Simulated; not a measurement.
Run report: CaGdAlO₄, single-point calculation

CaGdAlO₄ (I4mm, 7 atoms in the cell), computed with DFT PBEsol, scalar-relativistic, plane waves, PAW, spin-polarised.

The structure derives from a Materials Project entry. Figures and captions count atoms from 1; the log counts them from 0 in places.

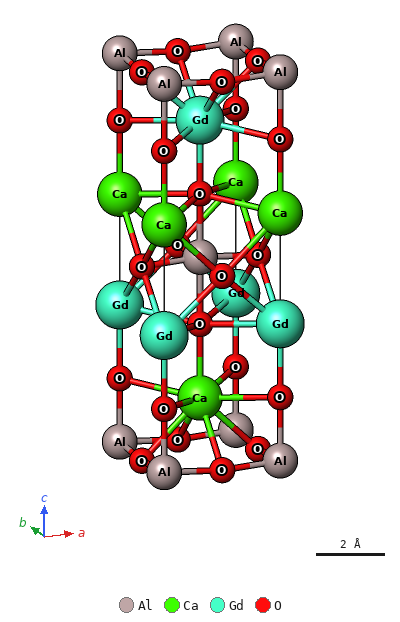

**Figure 1.** The structure as given in the input (ball-and-stick view of the cell 2 times as large as that of the calculation, set on its symmetry axes, seen slightly off an axis). An atom can appear more than once, as a periodic image.

## Input file
```yaml
crystal:
  lattice:
    - [-1.85363402, 1.85363402, 6.00336922]
    - [1.85363402, -1.85363402, 6.00336922]
    - [1.85363402, 1.85363402, -6.00336922]
  atoms:
    - { symbol: Al, position: [0.005618, 0.005618, 0.0] }
    - { symbol: Ca, position: [0.642871, 0.642871, 0.0] }
    - { symbol: Gd, position: [0.357805, 0.357805, 0.0], spin: 7.0 }
    - { symbol: O, position: [0.832842, 0.832842, 0.0] }
    - { symbol: O, position: [0.168855, 0.168855, 0.0] }
    - { symbol: O, position: [0.496004, 0.996004, 0.5] }
    - { symbol: O, position: [0.996004, 0.496004, 0.5] }
basis:
  ecutwfc: 420
kpoints:
  mp_grid: { grid: [6, 6, 6] }
hamiltonian:
  xc: pbesol
scf:
  occupations: { method: gaussian, width: 0.1 }
  lower_state_search: "off"
output:
  forces: true
  stress: true
  eigenvalues: true
  populations: true
  hubbard: { sites: [{ species: Gd, l: f }] }
magnetization:
  spin_polarized: true
```

Machine: 8 threads of Intel Xeon @ 2.50GHz (Skylake/Cascade Lake), 32 GiB of memory available, shared host.

Command:
```bash
dft run input.yaml --threads 8 --pin off --max-ram 14336MiB --backend cpu --events-out ev --progress --plain --runs-dir out
```

## What the program printed
```
basis.fft_grid_basis auto: the FFT boxes are laid along the combinations [[1, 0, 1], [0, 1, 1], [0, 0, 1]] of the cell's own vectors, 3.707, 3.707 and 6.551 Å long. The dense box has 25×25×45 points. Along the cell's own vectors, as sized, it would have 45×45×45, 3.24 times as many. Of the 8 symmetry operations that the crystal satisfies within crystal.symmetry.tolerance (time reversal apart; of a slab, those that keep its plane) the dense box along the cell's own vectors carries 8, and the one as laid loses 6 of those. basis.fft_grid_basis: typed keeps the cell's own vectors: state it where this run's energies or levels are differenced outside the engine with another run's, or held beside a run that keeps those vectors.
Gd: projections on atomic orbitals take those of the free atom [Kr 4d10] 4f7 5s2 5p6 5d1 6s2, of charge +0.00 (hamiltonian.pseudopotentials.projection_atoms); the dataset's partial waves leave at most 2.5e-4 of an orbital's norm unspanned inside its sphere
Engine: dft, x86_64-unknown-linux-gnu
Pseudopotentials: kind: paw
Pseudopotential: Al, paw, valence charge 3, recommended cutoff 420 eV (normal), Al.paw
Pseudopotential: Ca, paw, valence charge 10, recommended cutoff 420 eV (normal), Ca.paw
Pseudopotential: Gd, paw, valence charge 18, recommended cutoff 420 eV (normal), Gd.paw
Pseudopotential: O, paw, valence charge 6, recommended cutoff 420 eV (normal), O.paw
Functional definition: PBEsol
  exchange = pbesol_x
  correlation = pbesol_c
Crystal: 7 atoms, lattice volume = 82.509 Å³
Basis set: ecut = 420 eV, 1593 PW (Γ), FFT grids on a1+a3, a2+a3, a3, exchange–correlation on 50×50×90 points (8 copies of the dense FFT grid, shifted against one another)
Bands: 38, of which v1, the nominal top of the filled ones, is band 28 counted from 1 (27 counted from 0)
Symmetry: 8 space group operations
Space group: I4mm (ITA 107), of the structure as read, at distance tolerance 4.4e-5 Å
Magnetic group: BNS 107.227 (UNI 887), of the structure as read, at distance tolerance 4.4e-5 Å
k-points: 30 of 216 (time reversal used)
Non-local potential: Al, projectors of the file, l = 0: 2, l = 1: 2, l = 2: 1
Non-local potential: Ca, projectors of the file, l = 0: 3, l = 1: 2, l = 2: 2
Non-local potential: Gd, projectors of the file, l = 0: 3, l = 1: 2, l = 2: 2, l = 3: 3
Non-local potential: O, projectors of the file, l = 0: 2, l = 1: 2, l = 2: 1
PAW form: soft (Blöchl's): semilocal exchange-correlation on the pseudo side does not see the compensation charge
PAW frozen core: Al, regenerated for the run's functional, and the local potential with it (the file was generated under x = pbe(κ = 0.804, μ = 0.2195149727645171), c = pbe(β = 0.06672455060314922))
PAW frozen core: Ca, regenerated for the run's functional, and the local potential with it (the file was generated under x = pbe(κ = 0.804, μ = 0.2195149727645171), c = pbe(β = 0.06672455060314922))
PAW frozen core: Gd, regenerated for the run's functional, and the local potential with it (the file was generated under x = pbe(κ = 0.804, μ = 0.2195149727645171), c = pbe(β = 0.06672455060314922))
PAW frozen core: O, regenerated for the run's functional, and the local potential with it (the file was generated under x = pbe(κ = 0.804, μ = 0.2195149727645171), c = pbe(β = 0.06672455060314922))
PAW one-centre angular grid: Al, 110 points (default); XC on 64 Gauss nodes
PAW one-centre angular grid: Ca, 110 points (default); XC on 64 Gauss nodes
PAW one-centre angular grid: Gd, 590 points (default); XC on 64 Gauss nodes
PAW one-centre angular grid: O, 110 points (default); XC on 64 Gauss nodes
Initial density: superposition of atomic densities (chi_scale 0.1, normalization cell, long waves kept (reshape's long-wave potential 0.15 eV rms))
Starting moments: Σ|m| = 7 μB on 1 of 7 sites
Initial wavefunctions: pseudopotential atomic-orbital guess
Functional: x = pbesol(κ = 0.804, μ = 0.12345679012345678), c = pbesol(β = 0.046)
SCF iter   1: F=—  HF=-13809.201945 eV  |F-HF|=—  |Δ(HF+E_count)|=         —  Δρ=5.09e-1 (↑2.09e-1 ↓5.09e-1)  dr2=5.12e2  dr2_m=2.30e1  M=0.907 μB ∫|m|=0.915 μB  β_m=0.03  ethr=3.10e-3  ⟨swp⟩=8.6  Hψ=10929  notcnv=0
Mixer restart at iter 1: flushing history
preconditioner: auto → Kerker (q_TF=auto, 2.550 Å⁻¹)  [metal: Δε(μ)=0.004 eV  Ē_g=12.791 eV  σ=0.100 eV  W_gap=0.02  n_scr=24 (ndim 8)  ℏωp=29.2 eV  f_vac=0.000  D(μ)=5.78/eV (n_scr^D=62)]
spin=Collinear: Kerker preconditioning applied to the charge; magnetization (m = ρ↑ − ρ↓) channel mixes plain (no charge-response kernel on spin).
SCF iter   2: F=—  HF=-13800.735899 eV  |F-HF|=—  |Δ(HF+E_count)|=    8.47e0  Δρ=1.65e-1 (↑1.65e-1 ↓1.26e-1)  dr2=1.30e1  dr2_m=1.45e1  M=6.823 μB ∫|m|=6.823 μB  β_m=1.00  ethr=3.10e-3  ⟨swp⟩=2.9  Hψ=4709  notcnv=0  defer=226
preconditioner: auto → Resta (q_TF=auto, 2.550 Å⁻¹)  ε∞=6.3  [insulator: Δε(μ)=0.115 eV  Ē_g=12.645 eV  σ=0.100 eV  W_gap=0.52  n_scr=24 (ndim 8)  ℏωp=29.2 eV  f_vac=0.000  D(μ)=3.69/eV (n_scr^D=32)  ε∞_Penn≈6.3]
spin=Collinear: Resta preconditioning applied to the charge; magnetization (m = ρ↑ − ρ↓) channel mixes plain (no charge-response kernel on spin).
SCF iter   3: F=—  HF=-13800.123413 eV  |F-HF|=—  |Δ(HF+E_count)|=   6.12e-1  Δρ=1.71e-1 (↑7.88e-2 ↓1.71e-1)  dr2=6.92e1  dr2_m=1.88e0  M=5.264 μB ∫|m|=5.266 μB  β_m=0.08  ethr=3.10e-3  ⟨swp⟩=3.0  Hψ=5050  notcnv=0  defer=166
Mixer restart at iter 3: flushing history
SCF iter   4: F=—  HF=-13799.421598 eV  |F-HF|=—  |Δ(HF+E_count)|=   7.02e-1  Δρ=7.57e-2 (↑5.76e-2 ↓7.57e-2)  dr2=1.64e0  dr2_m=3.07e0  M=7.000 μB ∫|m|=7.015 μB  β_m=0.22  ethr=3.10e-3  ⟨swp⟩=3.3  Hψ=4496  notcnv=0  defer=167
Mixer restart at iter 4: flushing history
SCF iter   5: F=—  HF=-13799.262102 eV  |F-HF|=—  |Δ(HF+E_count)|=   1.59e-1  Δρ=6.14e-2 (↑4.64e-2 ↓6.14e-2)  dr2=1.45e0  dr2_m=1.94e0  M=7.000 μB ∫|m|=7.012 μB  β_m=0.36  ethr=2.97e-3  ⟨swp⟩=1.8  Hψ=2971  notcnv=0  defer=156
Mixer restart at iter 5: flushing history
SCF iter   6: F=—  HF=-13799.222870 eV  |F-HF|=—  |Δ(HF+E_count)|=   3.92e-2  Δρ=4.30e-2 (↑3.23e-2 ↓4.30e-2)  dr2=1.19e0  dr2_m=8.59e-1  M=7.000 μB ∫|m|=7.009 μB  β_m=0.61  ethr=2.63e-3  ⟨swp⟩=2.0  Hψ=2551  notcnv=0  defer=215
Mixer restart at iter 6: flushing history
SCF iter   7: F=—  HF=-13799.589090 eV  |F-HF|=—  |Δ(HF+E_count)|=   3.66e-1  Δρ=2.28e-2 (↑1.79e-2 ↓2.28e-2)  dr2=8.64e-1  dr2_m=1.57e-1  M=7.000 μB ∫|m|=7.005 μB  β_m=1.00  ethr=2.17e-3  ⟨swp⟩=2.0  Hψ=2664  notcnv=0  defer=220
SCF iter   8: F=—  HF=-13800.571010 eV  |F-HF|=—  |Δ(HF+E_count)|=   9.82e-1  Δρ=5.87e-3 (↑3.92e-3 ↓5.87e-3)  dr2=5.04e-2  dr2_m=3.84e-3  M=7.000 μB ∫|m|=7.012 μB  β_m=0.30  ethr=1.57e-3  ⟨swp⟩=3.4  Hψ=4419  notcnv=0  defer=236
Mixer restart at iter 8: flushing history
spin-set hold released at iteration 8 (site moments contracting): the magnetisation degrees of freedom join the quasi-Newton model from the next iteration; the mixer history was flushed
SCF iter   9: F=—  HF=-13801.410503 eV  |F-HF|=—  |Δ(HF+E_count)|=   8.39e-1  Δρ=4.07e-3 (↑3.01e-3 ↓4.07e-3)  dr2=2.92e-2  dr2_m=1.51e-3  M=7.000 μB ∫|m|=7.012 μB  β_m=0.65  ethr=9.16e-5  ⟨swp⟩=2.3  Hψ=4476  notcnv=0  defer=265
SCF iter  10: F=—  HF=-13802.225401 eV  |F-HF|=—  |Δ(HF+E_count)|=   8.15e-1  Δρ=2.02e-3 (↑2.02e-3 ↓1.11e-3)  dr2=6.63e-3  dr2_m=5.56e-4  M=7.000 μB ∫|m|=7.020 μB  β_m=0.64  ethr=5.30e-5  ⟨swp⟩=2.5  Hψ=4199  notcnv=0  defer=265
SCF iter  11: F=—  HF=-13802.223972 eV  |F-HF|=—  |Δ(HF+E_count)|=   1.43e-3  Δρ=7.15e-4 (↑6.16e-4 ↓7.15e-4)  dr2=9.11e-4  dr2_m=7.84e-5  M=7.000 μB ∫|m|=7.017 μB  β_m=0.62  ethr=1.21e-5  ⟨swp⟩=2.0  Hψ=3898  notcnv=0  defer=265
SCF iter  12: F=—  HF=-13802.223619 eV  |F-HF|=—  |Δ(HF+E_count)|=   3.54e-4  Δρ=3.02e-4 (↑3.02e-4 ↓2.86e-4)  dr2=2.43e-4  dr2_m=2.16e-5  M=7.000 μB ∫|m|=7.018 μB  β_m=0.73  ethr=1.66e-6  ⟨swp⟩=2.1  Hψ=3795  notcnv=0  defer=269
SCF iter  13: F=—  HF=-13802.223626 eV  |F-HF|=—  |Δ(HF+E_count)|=   7.52e-6  Δρ=2.08e-4 (↑2.08e-4 ↓1.76e-4)  dr2=8.71e-5  dr2_m=5.09e-6  M=7.000 μB ∫|m|=7.018 μB  β_m=0.71  ethr=4.41e-7  ⟨swp⟩=2.0  Hψ=3419  notcnv=0  defer=269
SCF iter  14: F=—  HF=-13802.223585 eV  |F-HF|=—  |Δ(HF+E_count)|=   4.09e-5  Δρ=5.15e-5 (↑4.28e-5 ↓5.15e-5)  dr2=8.14e-6  dr2_m=2.16e-7  M=7.000 μB ∫|m|=7.019 μB  β_m=0.85  ethr=1.58e-7  ⟨swp⟩=2.0  Hψ=3605  notcnv=0  defer=269
SCF iter  15: F=—  HF=-13802.223587 eV  |F-HF|=—  |Δ(HF+E_count)|=   1.23e-6  Δρ=1.03e-5 (↑1.00e-5 ↓1.03e-5)  dr2=4.09e-7  dr2_m=3.33e-9  M=7.000 μB ∫|m|=7.019 μB  β_m=0.93  ethr=1.48e-8  ⟨swp⟩=2.4  Hψ=3359  notcnv=0  defer=269
SCF iter  16: F=-13802.223587 eV  HF=-13802.223587 eV  |F-HF|=1.74e-8  |Δ(HF+E_count)|=   1.74e-7  Δρ=4.04e-6 (↑3.59e-6 ↓4.04e-6)  dr2=5.02e-8  dr2_m=3.47e-10  M=7.000 μB ∫|m|=7.019 μB  ethr=1.82e-10  ⟨swp⟩=12.4  Hψ=12342  notcnv=0
SCF 1 converged in 16 iterations: F = -13802.223587 eV  dr2 = 5.02e-8
  greatest PAW one-centre occupation: 0.998 electrons in one spin orbital (limit 2), on the Gd atom at site 2 (counted from 0), in its partial waves of l = 0
```

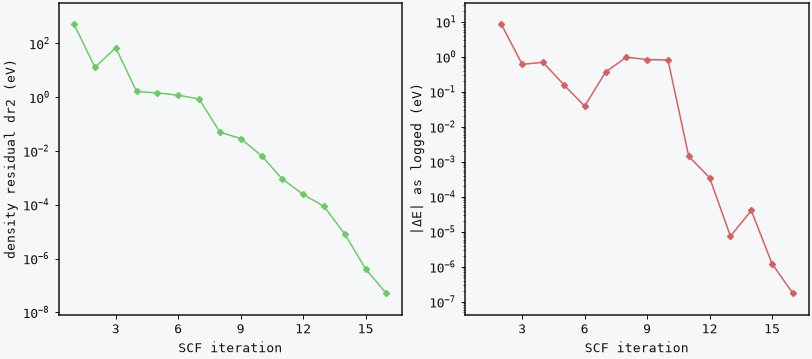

**Figure 2.** Convergence of the self-consistent field: density residual dr2 and size of the energy change against the SCF iteration. The residual comes down, with one marked jump up, by a factor of about 5, at step 3.

```
SCF converged after 16 iterations
Magnetization: 7.0000 μB (31.0000 up, 24.0000 down)
Absolute magnetization: 7.0197 μB (∫|ρ↑−ρ↓|, with the PAW one-centre terms)
Spin contamination: 0.0076 ħ² per cell (⟨S²⟩ above its minimum at these occupations)
Per-site moments (μB) at R_I (Å): [(6.213581284535799e-7, 0.7661052133244298), (0.0003428328773330933, 0.9408844946264113), (6.787578796792274, 0.9358277066481748), (-0.0016498457499307423, 0.8557214492926443), (0.0047395556054250585, 0.8084768846262406), (0.001253686818401788, 0.7661052133244298), (0.001253686818402253, 0.7661052133244298)]
Free energy (F): -13802.223587 eV
Harris-Foulkes:  -13802.223587 eV  (|F-HF|=1.74e-8)
Internal energy: -13802.223587 eV  (E = F + TS)
E sigma→0 (E₀):  -13802.223587 eV
Fermi energy:    11.378824 eV
--- Per-component energies (eV) ---
  E_band       = -41.238024
  E_kinetic    = 1412.399523
  E_local      = -3738.061487  (includes V_loc(G=0)·N_el)
  E_nonlocal   = 558.467612
  E_hartree    = 1438.419208
  E_xc         = -704.015864
  E_vxc        = -833.537419  (∫ρ·V_xc dr)
  E_paw        = -8248.197938  (= ΣΔE_a)
  E_vpaw       = -317.355195  (= ΣTr[D̂ρ^β])
  E_aug_tail   = 0.009858  (compensation charges beyond the density's cutoff)
  E_ewald      = -4522.184755
  E_core_change = 0.940256  (= ΣΔE_core)
  E_smearing   = -0.000000  (= −TS)
  E_closure    = 0.000000  (closes the sum)
  Σ components = -13802.223587   (vs F -13802.223587, Δ=0.00e0)
--- Forces (eV/Å), atoms counted from 1 ---
  atom   1  Al    -0.00000000     0.00000000     0.00540381
  atom   2  Ca     0.00000000    -0.00000000     0.04255092
  atom   3  Gd    -0.00000000    -0.00000000     0.11717571
  atom   4  O      0.00000000    -0.00000000     0.01389754
  atom   5  O      0.00000000     0.00000000     0.04194742
  atom   6  O      0.00000000    -0.00000000    -0.11044635
  atom   7  O      0.00000000    -0.00000000    -0.11044635
  max |Σ_I F_I| component: 8.27e-5 eV/Å
--- Stress (GPa, compression-positive) ---
       -7.119013      -0.000000       0.000000
       -0.000000      -7.119013       0.000000
        0.000000      -0.000000      -7.830060
  P = ⅓ Tr σ = -7.3560 GPa (-73.560 kbar)
--- Band table (eV; the first three rows and the last of 60) ---
  k-point 0 ↑: bands = ["-32.8610", "-27.9704", "-10.8552", "-10.1968", "-10.1968", "-9.2717", "-9.0605", "-9.0605", "-7.8178", "-6.0961", "-5.7225", "-5.2033", "5.1005", "5.1005", "5.8112", "7.1456", "7.3252", "7.3252", "7.3470", "7.6242", "7.6242", "7.6526", "7.8418", "8.1213", "8.7569", "8.7569", "9.1033", "9.1033", "9.5975", "9.6707", "9.6707", "14.0700", "14.1205", "15.5054", "15.6545", "15.8884", "15.8884", "15.9449"]
  k-point 1 ↑: bands = ["-32.8525", "-27.9642", "-10.7636", "-10.3957", "-10.3102", "-9.3226", "-9.1311", "-9.1186", "-7.4138", "-6.2205", "-5.5743", "-5.2456", "4.4404", "5.8296", "5.8511", "7.2414", "7.2611", "7.3574", "7.4263", "7.6084", "7.6228", "7.7614", "7.8164", "7.8421", "8.0248", "8.5012", "8.7701", "8.8835", "9.1940", "9.5526", "9.6146", "14.4738", "14.9320", "15.9255", "16.2014", "16.7073", "16.8617", "16.8726"]
  k-point 2 ↑: bands = ["-32.8357", "-27.9521", "-10.6713", "-10.5310", "-10.4984", "-9.3357", "-9.2340", "-9.1665", "-6.8375", "-6.4384", "-5.5947", "-5.4664", "3.5099", "6.1467", "6.3025", "7.1104", "7.3749", "7.4037", "7.5213", "7.5910", "7.6262", "7.6326", "7.7186", "7.7202", "7.9269", "8.3120", "8.5488", "8.6216", "9.2856", "9.6154", "9.6537", "15.2170", "15.5749", "16.4218", "17.0511", "17.1707", "17.4780", "17.8431"]
  k-point 29 ↓: bands = ["-29.8378", "-27.9703", "-9.7314", "-9.0650", "-9.0650", "-9.0285", "-7.9984", "-7.9984", "-6.8356", "-6.0906", "-5.6474", "-5.4850", "5.2046", "5.2046", "6.2697", "7.9015", "7.9174", "8.3148", "8.3148", "8.6414", "9.0624", "9.0624", "9.4597", "9.4597", "12.6885", "12.8378", "12.8760", "12.9618", "12.9618", "13.0472", "13.0472", "13.8822", "15.2722", "15.6697", "16.6796", "16.7578", "17.0736", "17.6142"]
--- Löwdin populations: 7 sites ---
  site symbol       q [e]    m [muB]
     0     Al      1.9787     0.0013
     1     Ca      8.2162     0.0006
     2     Gd     17.0322     6.9716
     3      O      6.8025     0.0035
     4      O      6.8944     0.0114
     5      O      6.8126     0.0056
     6      O      6.8126     0.0056
  spilling = 0.008198 (of n_electrons = 55.000000)
--- Occupation matrices: 1 shell (Löwdin-built; ε = 2.00e-2, provisional) ---
  Gd2 f_4F: site group C4v (4mm)
  Gd2 f_4F up     Tr n = 6.9956  λ = 0.999 0.999 0.999 0.999 1.000 1.000 1.000  [7× z3 0.14 E(0.57)]
  Gd2 f_4F dn     Tr n = 0.1277  λ = 0.008 0.009 0.009 0.023 0.024 0.027 0.027  [7× z3 0.14 E(0.57)]
  Tr n, λ and their labels are of the run-group-symmetrised matrices; stabiliser: 8 of 16 elements of G0×{1,Θ} (closed), max defect 2.7e-15 at τ = 4.2e-3
```

## File populations.tsv
```
# site	symbol	l	j	q_up	q_dn
# orbitals = lowdin
# n_electrons = 55.000000
# spilling = 0.008198
# projection_atom_Gd: [Kr 4d10] 4f7 5s2 5p6 5d1 6s2
0	Al	0_3S	-	0.264058	0.263587
0	Al	1_3P	-	0.725912	0.725094
1	Ca	0_3S	-	0.981692	0.981591
1	Ca	0_4S	-	0.141070	0.140709
1	Ca	1_3P	-	2.985651	2.985482
2	Gd	0_5S	-	0.972355	0.974063
2	Gd	0_6S	-	0.174830	0.163983
2	Gd	1_5P	-	2.983575	2.977597
2	Gd	2_5D	-	0.875521	0.787018
2	Gd	3_4F	-	6.995610	0.127675
3	O	0_2S	-	0.868676	0.867916
3	O	1_2P	-	2.534329	2.531546
4	O	0_2S	-	0.864403	0.864641
4	O	1_2P	-	2.588529	2.576853
5	O	0_2S	-	0.825526	0.824671
5	O	1_2P	-	2.583562	2.578800
6	O	0_2S	-	0.825526	0.824671
6	O	1_2P	-	2.583562	2.578800
```

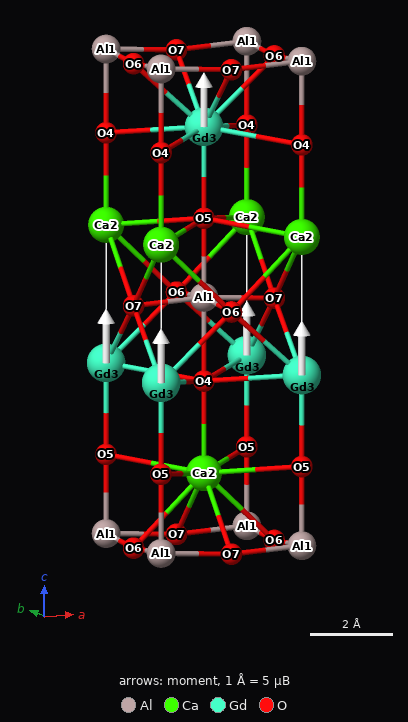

**Figure 3.** Magnetic moments of the sites as white arrows (ball-and-stick view of the cell 2 times as large as that of the calculation, set on its symmetry axes, seen slightly off an axis; atoms are numbered from 1 in the order of the input); small moments hardly show. The run is collinear, so the axis drawn is arbitrary. Site moments: Gd3 (6.79 μB). They are counted near the atoms and needn't add up to the moment of the cell.

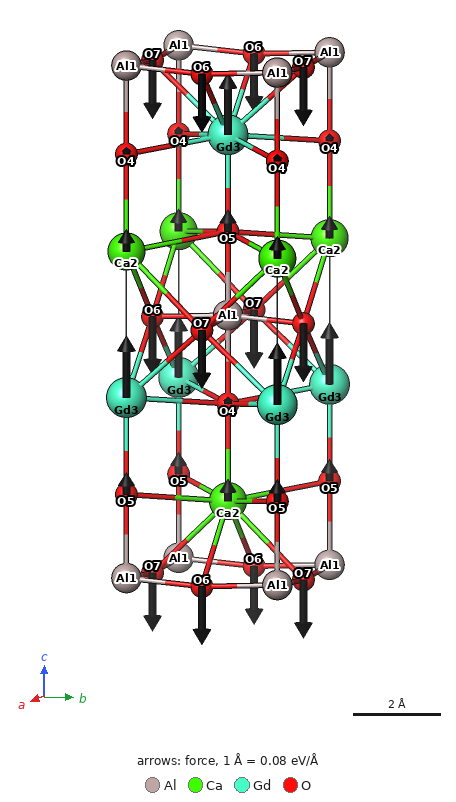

**Figure 4.** Forces on the atoms as black arrows (ball-and-stick view of the cell 2 times as large as that of the calculation, set on its symmetry axes, seen slightly off an axis; atoms are numbered from 1 in the order of the input); the smallest are left out. The largest act on Gd3 (0.12 eV/Å); O6, O7 (0.11 eV/Å); Ca2 (0.04 eV/Å); O5 (0.04 eV/Å). The geometry is not a stationary point of this energy.

## Results in brief

- outcome: converged
- space group (tolerance 0.01 Å): I4mm (107)
- electrons treated: 55
- free energy: −13802.2236 eV
- Fermi energy: 11.379 eV
- gap on the k-point mesh: 2.62 eV
- net moment of the cell: 7.00 μB
- integrated absolute moment: 7.02 μB
- pressure: −7.36 GPa
- largest force (length of the vector): 0.117 eV/Å
- wall time: 4.5 s (CPU time 31 s)
- peak memory: 0.62 GiB

## Remarks

The electronic state found may not be the lowest one. Semilocal DFT without U tends to delocalise the f electrons of such compounds and to underestimate the gap. The cell is under a tension of 7.4 GPa at this level, so it is not at its equilibrium volume.
